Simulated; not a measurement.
# H_i (4-fold void) (+1) in a 64-atom cell of MgS (F-43m), part 2 of 2

Wanted: the geometry of H_i (4-fold void) at charge +1 in MgS (F-43m), and the states that it brings. We take a cell of 64 host atoms with 1 H put in.

Plane-wave PAW DFT, PBEsol; relaxation and single points of a defect supercell at fixed charge in a uniform background.

So far: Starting point; Relaxing the atoms, PBEsol.

**2. Relaxing the atoms, PBEsol (continued)**

Level of this step: plane-wave PAW DFT, PBEsol; relaxation of all atoms of a defect supercell at fixed charge in a uniform background.

Relaxation path (22 of 26):

| step | energy less that of the first step (eV) | largest force component (eV/Å) |
| --- | --- | --- |
| 1 | 0.0000 | 0.4871 |
| 2 | -0.3012 | 0.2527 |
| 3 | -0.4604 | 0.4589 |
| 5 | -0.9100 | 0.9289 |
| 6 | -1.1982 | 1.0724 |
| 7 | -1.4914 | 1.2030 |
| 8 | -1.8971 | 1.5192 |
| 9 | -2.3387 | 1.0261 |
| 11 | -2.6597 | 0.5821 |
| 12 | -2.7067 | 0.2290 |
| 13 | -2.7292 | 0.2545 |
| 14 | -2.7385 | 0.1806 |
| 15 | -2.7491 | 0.0413 |
| 16 | -2.7523 | 0.0411 |
| 18 | -2.7561 | 0.0165 |
| 19 | -2.7580 | 0.0765 |
| 20 | -2.7584 | 0.0565 |
| 21 | -2.7590 | 0.0130 |
| 22 | -2.7590 | 0.0162 |
| 24 | -2.7590 | 0.0166 |
| 25 | -2.7591 | 0.0050 |
| 26 | -2.7592 | 0.0038 |

Relaxation steps 17, 22, 24 were tried and not accepted.

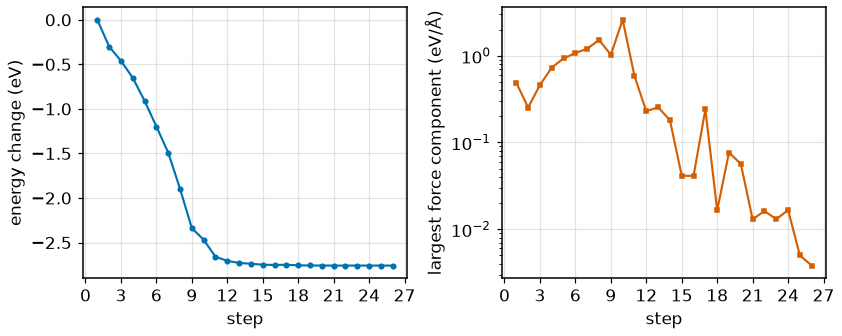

Energy and largest force along the relaxation.

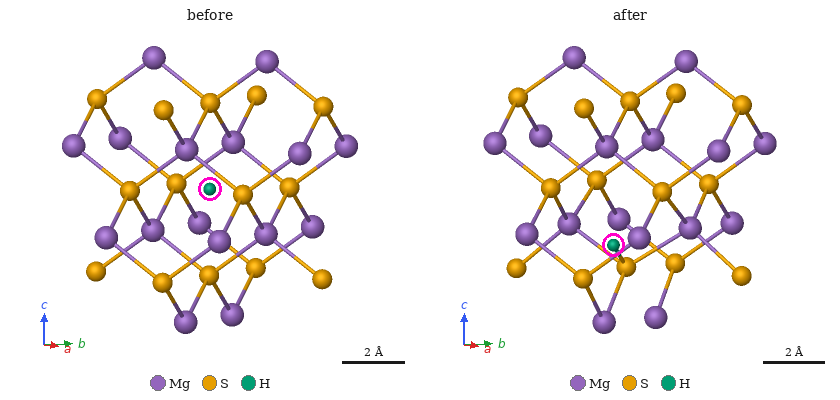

Before and after: the atoms that start within 5 Å of the centre. H65, which moves most, is ringed if it is among them.

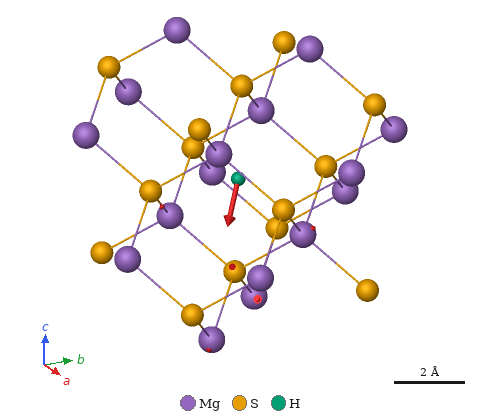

Displacements in the relaxation from the typed sites near the centre, scaled, the mean shift taken out; the longest in the cell stands for 2.27 Å.

The atoms that moved most (Å, from the sites as typed, ahead of the random displacement, the mean shift of all atoms taken out):

| atom | dx | dy | dz | length |
| --- | --- | --- | --- | --- |
| H65 | 0.947 | -1.836 | 0.951 | 2.274 |
| Mg20 | -0.264 | -0.221 | -0.264 | 0.434 |
| S23 | 0.153 | 0.197 | 0.153 | 0.293 |
| Mg19 | -0.155 | 0.126 | 0.083 | 0.216 |
| Mg50 | 0.083 | 0.126 | -0.154 | 0.216 |
| Mg49 | 0.083 | -0.112 | 0.083 | 0.162 |
| S22 | -0.027 | 0.063 | -0.027 | 0.074 |
| S21 | -0.039 | 0.047 | -0.032 | 0.069 |

The largest force component ends at 0.0038 eV/Å, within the tolerance of 0.01 eV/Å. The energy fell by 2.76 eV, counted from the randomly displaced start.

Neighbours of H65 at the end:

| atom | distance (Å) |
| --- | --- |
| S23 | 1.376 |
| Mg49 | 2.631 |
| Mg19 | 2.631 |
| Mg50 | 2.635 |
| S38 | 2.802 |
| S8 | 2.803 |
| S53 | 2.807 |
| Mg34 | 3.357 |
| Mg51 | 3.360 |
| Mg57 | 3.360 |

Among the atoms that came to bonding distance: S23–H65 1.38 Å (from 2.83).

**3. Levels and charges at this geometry**

This run also reports how far each state near the gap is spread.

File qp1.point/input.yaml:

```yaml
crystal:
  checkpoint: "../qp1.relax_smeared.run"
  host: checkpoint
total_charge: 1
basis:
  ecutwfc: 420
  xc_grid: 2
hamiltonian:
  xc: pbesol
kpoints:
  mp_grid: { grid: [1, 1, 1] }
scf:
  occupations: { method: fermi_dirac, width: 0.01 }
  max_iter: 60
output:
  forces: true
  eigenvalues: true
  charged_corrections:
    epsilon: 4.14
    static_epsilon: 6.69
    defect_position: [0.375, 0.625, 0.375]
  eigenstates: { localisation: true }
  populations: true
  band_densities: [{ bands: [v1, v1] }, { bands: [c1, c1] }]
  write_density: true
  write_potential: true
  volumetric_format: npy
  elf: true
checkpoint:
  read: "../qp1.relax_smeared.run"
  write: "../qp1.point.run"
  compress: false
  write_wavefunctions: false
  write_every: 100000
```

Started as:

```sh
> dft run input.yaml --threads 4 --pin off --max-ram 7536MiB --backend cpu --events-out ev --progress --plain --runs-dir out
```

Numbers of over 12 decimals in the logs are rounded to 6 here.

Output:

```text
[...]
crystal.checkpoint: the structure is that of <dir>, a `relax` run, at its step 26: its result, under pbesol at a charge of 1 e; 65 atoms read, 0 with a starting moment; crystal.structure_sha256 for this input is
[...]
Crystal: 65 atoms, lattice volume = 1444.071 Å³
Basis set: ecut = 420 eV, 28257 PW (Γ), exchange–correlation on 160×160×160 points (8 copies of the dense FFT grid, shifted against one another)
Bands: 321, of which v1, the nominal top of the filled ones, is band 256 counted from 1 (255 counted from 0)
Symmetry: 1 space group operations
[...]
k-points: 1
[...]
SCF iter   1: F=—  HF=-89611.345433 eV  |F-HF|=—  |Δ(HF+E_count)|=         —  Δρ=6.80e-7  dr2=9.94e-9  ethr=6.13e-12  ⟨swp⟩=5.0  Hψ=795  notcnv=0
[...]
SCF iter   2: F=-89611.345433 eV  HF=-89611.345433 eV  |F-HF|=1.99e-9  |Δ(HF+E_count)|=   1.92e-9  Δρ=3.84e-7  dr2=3.68e-9  ethr=1.94e-12  ⟨swp⟩=7.0  Hψ=1478  notcnv=0
SCF 1 converged in 2 iterations: F = -89611.345433 eV  dr2 = 3.68e-9
[...]
SCF converged after 2 iterations
Free energy (F): -89611.345433 eV
[...]
Internal energy: -89611.345433 eV  (E = F + TS)
E sigma→0 (E₀):  -89611.345433 eV
Fermi energy:    4.775283 eV
[...]
--- Forces (eV/Å), atoms counted from 1 ---
  atom   1  Mg    -0.00009977     0.00006532    -0.00001095
  atom   2  Mg    -0.00022236    -0.00002317     0.00009241
  [... 5 atoms left out ...]
  atom   8  S      0.00034914    -0.00007943    -0.00001024
  [... 10 atoms left out ...]
  atom  19  Mg     0.00004688     0.00012854    -0.00039982
  [... 1 atom left out ...]
  atom  21  S     -0.00001266    -0.00021520     0.00010238
  [... 1 atom left out ...]
  atom  23  S      0.00233979     0.00218361     0.00273577
  [... 4 atoms left out ...]
  atom  28  Mg     0.00008142     0.00008383    -0.00004583
  [... 2 atoms left out ...]
  atom  31  S     -0.00011369     0.00014823     0.00001059
  [... 18 atoms left out ...]
  atom  50  Mg     0.00004754    -0.00003647     0.00021969
  [... 2 atoms left out ...]
  atom  53  S     -0.00004440     0.00004052     0.00067448
  [... 3 atoms left out ...]
  atom  57  Mg    -0.00004853     0.00005601    -0.00015963
  [... 7 atoms left out ...]
  atom  65  H     -0.00309589    -0.00312271    -0.00380195
  max |Σ_I F_I| component: 2.58e-5 eV/Å
--- Charged-cell corrections in eV (Makov–Payne, q = +1.000 e, ε = 4.140 of the electrons, 6.690 with the ions) ---
[...]
E_corr1          = +0.436546  (monopole, q²α_M/2εL)
  F Makov-Payne    = n/a  (the rows are of the electrons' constant alone; dft place-levels tells what screens the charge)
[...]
--- Band table (eV) ---
[...]
--- Löwdin populations: 65 sites ---
  site symbol       q [e]
     0     Mg      8.5907
     1     Mg      8.5880
  [... 5 atoms left out ...]
     7      S      7.2753
  [... 10 atoms left out ...]
    18     Mg      8.5839
  [... 1 atom left out ...]
    20      S      7.2778
  [... 1 atom left out ...]
    22      S      6.7758
  [... 4 atoms left out ...]
    27     Mg      8.5855
  [... 2 atoms left out ...]
    30      S      7.2796
  [... 18 atoms left out ...]
    49     Mg      8.5839
  [... 2 atoms left out ...]
    52      S      7.2754
  [... 3 atoms left out ...]
    56     Mg      8.5874
  [... 7 atoms left out ...]
    64      H      0.8578
  spilling = 0.007743 (of n_electrons = 512.000000)
--- Band densities, each state counted as filled ---
  window                                       electrons  max residual (eV)  cut levels
  bands: [v1, v1]                               2.000000             2.3e-9           1
  bands: [c1, c1]                               2.000000             1.3e-5           0
```

Wall time 6.1 s (4 threads of Intel Xeon Platinum 8488C (Sapphire Rapids), shared host); peak memory 1.6 GiB.

From eigenstates.tsv, first k-point; energies on the run's zero. The participation number counts the atoms that a state is spread over, of 65; bands count from 0.

| spin | band | energy (eV) | occupation | participation | largest share on | share |
| --- | --- | --- | --- | --- | --- | --- |
| both | 250 | 2.867 | 2.00 | 15.4 | S47 | 0.18 |
| both | 251 | 2.867 | 2.00 | 15.5 | S47 | 0.18 |
| both | 252 | 2.867 | 2.00 | 14.6 | S47 | 0.19 |
| both | 253 | 3.139 | 2.00 | 38.7 | S47 | 0.04 |
| both | 254 | 3.143 | 2.00 | 39.3 | S47 | 0.04 |
| both | 255 | 3.143 | 2.00 | 39.3 | S47 | 0.04 |
| both | 256 | 6.398 | 0.00 | 53.0 | Mg20 | 0.06 |
| both | 257 | 6.723 | 0.00 | 44.9 | Mg20 | 0.08 |
| both | 258 | 6.890 | 0.00 | 59.7 | Mg50 | 0.02 |
| both | 259 | 6.890 | 0.00 | 59.7 | Mg1 | 0.02 |
| both | 260 | 7.041 | 0.00 | 11.9 | S23 | 0.18 |

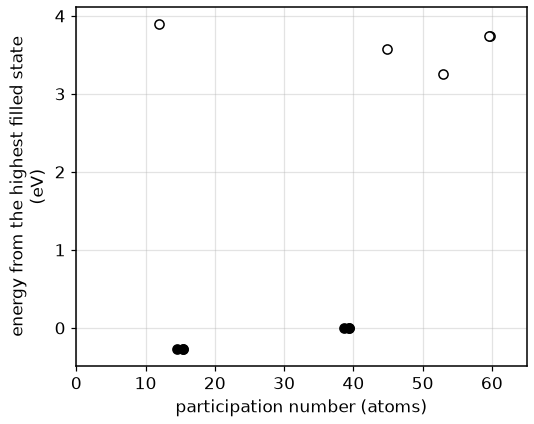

States next to the filling edge at the first k-point: energy against spread. Filled marks are occupied, open marks empty.

Under PBEsol at the zone centre alone, the highest filled state is spread over 39 of 65 atoms, and the lowest empty one, 3.26 eV above it, is spread over 53 of 65 atoms.

Löwdin populations of the atoms near the centre, and their excess over far atoms of the same element, which can also hold differences between inequivalent host sites (the log counts sites from 0):

| atom | distance from the centre (Å) | electrons | excess |
| --- | --- | --- | --- |
| H65 | 2.28 | 0.858 | - |
| Mg57 | 2.46 | 8.587 | -0.001 |
| Mg28 | 2.49 | 8.585 | -0.002 |
| Mg19 | 2.52 | 8.584 | -0.004 |
| Mg50 | 2.52 | 8.584 | -0.004 |
| S23 | 2.64 | 6.776 | -0.503 |
| S8 | 2.81 | 7.275 | -0.003 |
| S53 | 2.81 | 7.275 | -0.003 |

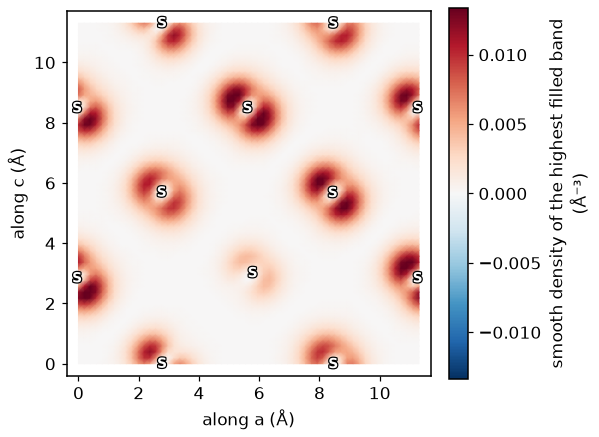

Smooth density of the highest filled band in the ac plane at fractional y = 0.625, through the centre, with atoms of S within 0.45 Å of it.

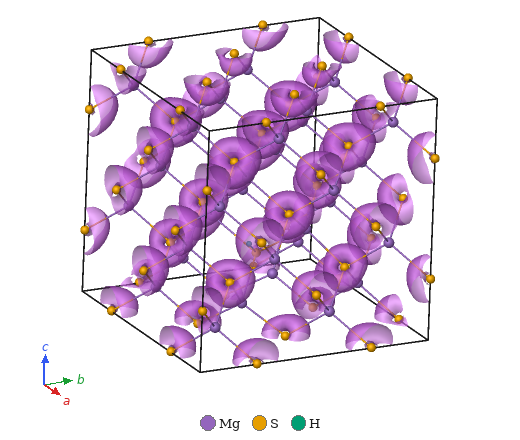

Surface of smooth density of the highest filled band = 0.0056 Å⁻³, which holds about 50 % of the integral of its size.

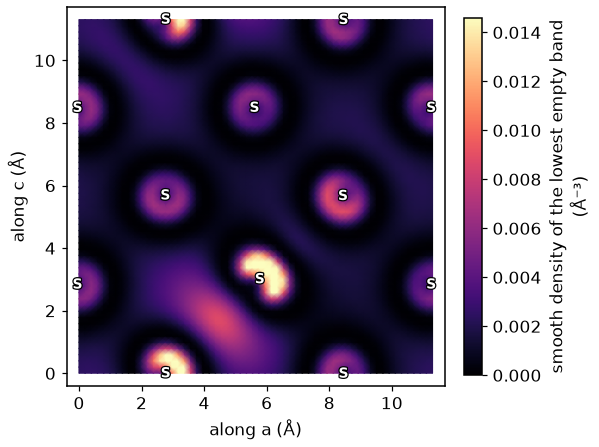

Smooth density of the lowest empty band in the ac plane at fractional y = 0.625, through the centre, with atoms of S within 0.45 Å of it.

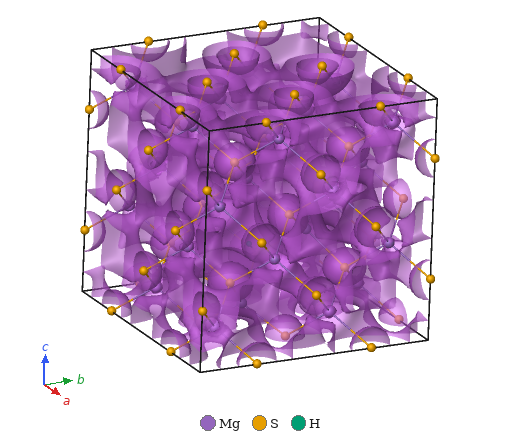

Surface of smooth density of the lowest empty band = 0.0013 Å⁻³, which holds about 70 % of the integral of its size.

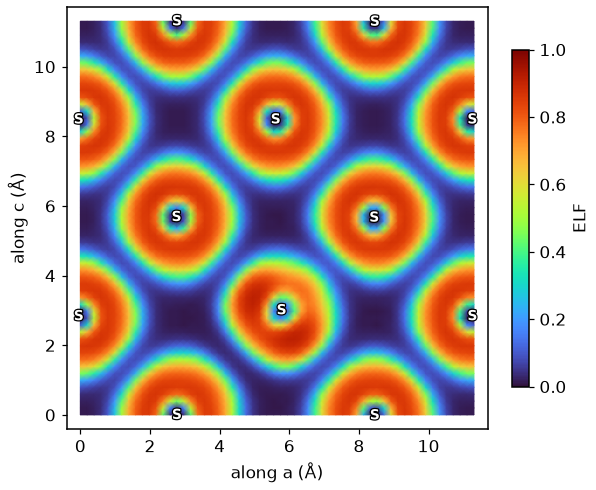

ELF in the ac plane at fractional y = 0.625, through the centre, with atoms of S within 0.45 Å of it. It is the smooth field of the valence electrons, not physical close to the nuclei.

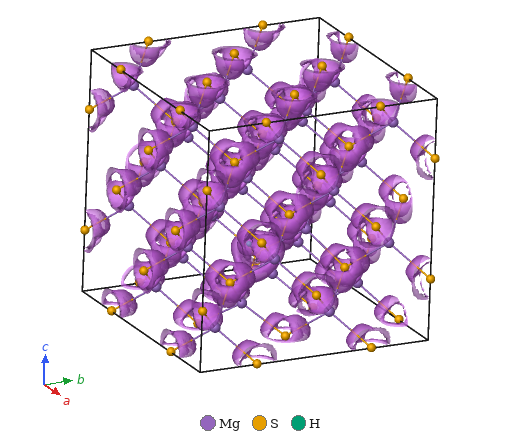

Surface of ELF = 0.85.

From the caveats of place-levels on the PBEsol run of this state at the zone centre alone, each cut to its opening words:

- charge +1: it parts from the run at its places by a charge that spreads by about 3.8 Å along one vector (2 Å or more is wide), by its potential at epsilon 4.14, taken for [...]
- charge +1: its only k-point is the zone centre, where a defect's energies can be off by tenths of an eV or more

**4. Results**

| Quantity | Value |
| --- | --- |
| charge | +1 |
| total moment | none, the run has no spin polarisation |
| energy gained in the first finished relaxation of this state as set up | 2.76 eV, from the start as set up |
| largest displacement from the places given at the start | 2.27 Å |
| neighbours of H65 | S 1.38, Mg 2.63, Mg 2.63, Mg 2.63, S 2.80, S 2.80, S 2.81 Å |
| highest filled state at the first k-point | spread over 39 of 65 atoms |
| lowest empty state at the first k-point | 3.26 eV above it, spread over 53 of 65 atoms |

At charge +1 the cell relaxes by 2.76 eV from its start (a figure that depends in part on that start) in its first finished relaxation; after the last one (PBEsol) atoms stand up to 2.27 Å from the places given at the start; at the first k-point the highest filled state is spread over 39 of 65 atoms and the lowest empty one lies 3.26 eV above it. place-levels (PBEsol) holds charge +1 at 0 μB. The energy fell by 2.759 eV from the randomly displaced start; against the sites as typed, H65 ends farthest off, by 2.27 Å, once the mean shift is taken out. H65 ends 2.28 Å from where it was put, so the defect's name tells the start alone. Against a neutral run at the same places, place-levels reads the difference in charge as wide (3.79 Å where it is widest against the cell, wide from 1.96 Å); the carrier so read can be that of either run. Keep in mind: sampling at the zone centre alone can move energies of charged and open-shell states by tenths of an eV or more in cells of this size; PBEsol makes the gap too small and tends to spread out bound carriers.

[Logs are printed without paths, hosts, clocks, repeated set-up lines and the standing remarks that a program may print on its own settings, such as how far it seeks lower states.]

[Hosts, paths, dates, database ids (printed as entryN), source tags and the programs' standing remarks are cut or masked in the printed files.]

[A defect's name tells the site on which it was built; relaxed atoms can leave that site.]

[For some hosts the program warned that the k-mesh of the response run may be too coarse for force constants and the static dielectric constant; such warnings are not shown here.]
